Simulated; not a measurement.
# Mg: a phonon dispersion with imaginary modes

Mg, cubic, space group Im3̄m (No. 229), a = 3.510 Å. Frequencies computed with LDA by density-functional perturbation theory on 4 × 4 × 4 wavevectors (a plane-wave cutoff of 1034 eV and 12 × 12 × 12 k-points).

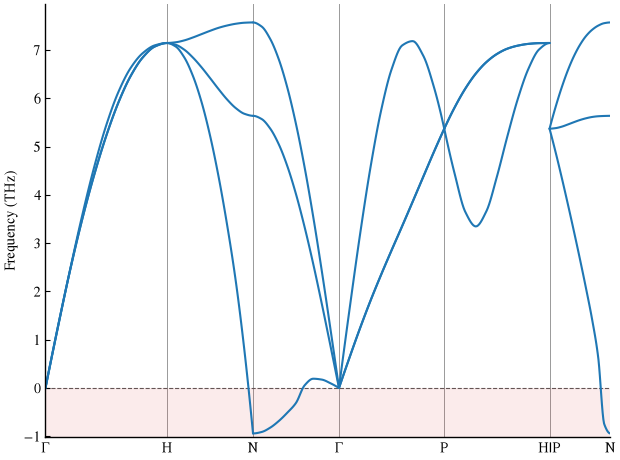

Imaginary frequencies are drawn below zero, as usual. One branch dips below zero; the softest mode has 0.94i THz, at N. In the harmonic approximation the energy therefore falls when the atoms are displaced along that mode, so this structure of Mg isn't a minimum of the energy with LDA. Vibrations at finite temperature, which this calculation leaves out, can still hold such a structure together.

Mg normally takes another structure (P6₃/mmc).

Measured cost: 50 s on 4 threads of Arm Neoverse V1, shared host (DFPT phonons, LDA, Mg, 1 atom, k-mesh 12×12×12, cutoff 1034 eV, q-mesh 4×4×4).
